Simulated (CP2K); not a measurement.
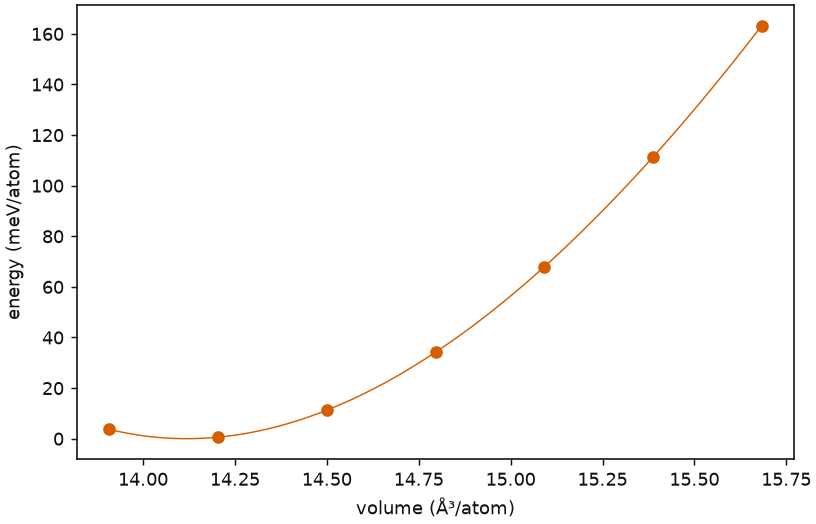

The plot gives the computed energy against volume for TiPt₃, space group Pm-3m (No. 221).

The given structure:
```cif
data_structure
_symmetry_space_group_name_H-M 'P 1'
_symmetry_Int_Tables_number 1
_cell_length_a 3.8970
_cell_length_b 3.8970
_cell_length_c 3.8970
_cell_angle_alpha 90.000
_cell_angle_beta 90.000
_cell_angle_gamma 90.000
_cell_volume 59.18
loop_
_atom_site_label
_atom_site_type_symbol
_atom_site_fract_x
_atom_site_fract_y
_atom_site_fract_z
_atom_site_occupancy
Pt1 Pt 0.50000 0.50000 0.00000 1
Pt2 Pt 0.50000 0.00000 0.50000 1
Pt3 Pt 0.00000 0.50000 0.50000 1
Ti1 Ti 0.00000 0.00000 0.00000 1
```

Method: DFT in Gaussian orbitals with a plane-wave density, no spin polarisation; energies at scaled volumes of the given cell, shape and fractions fixed, counted from the fit's minimum, third-order Birch-Murnaghan fit (CP2K 2026.2). Level: LDA.

- k mesh: 7×7×7
- occupations: Fermi–Dirac
- smearing width: 0.1 eV
- potentials: GTH PADE with UZH TZVP basis
- density cutoff: 6123 eV
- program settings: ngrids 5, basis sets Pt TZVP-MOLOPT-PBE-GTH-q18, basis sets Ti TZVP-MOLOPT-PBE-GTH-q12, cutoff ry 450 Ry, rel cutoff ry 60 Ry

From this curve and the settings, what does the calculation give for the pressure at the same points?

The pressure falls from 5.70 GPa at volume 13.91 Å³/atom to −30.25 GPa at 15.68 Å³/atom, and changes sign near 14.12 Å³/atom.

```csv
volume (Å³/atom),pressure (GPa)
13.91,5.70
14.20,-2.20
14.50,-9.22
14.80,-15.46
15.09,-21.00
15.39,-25.91
15.68,-30.25
```

Note: spin-orbit coupling left out, heavy elements.

Run time: the LDA equation of state behind this (4 atoms in its input) needed 7.1 min of wall time on 3 threads of Arm Neoverse V2. The host was shared with other jobs, which can slow a run.
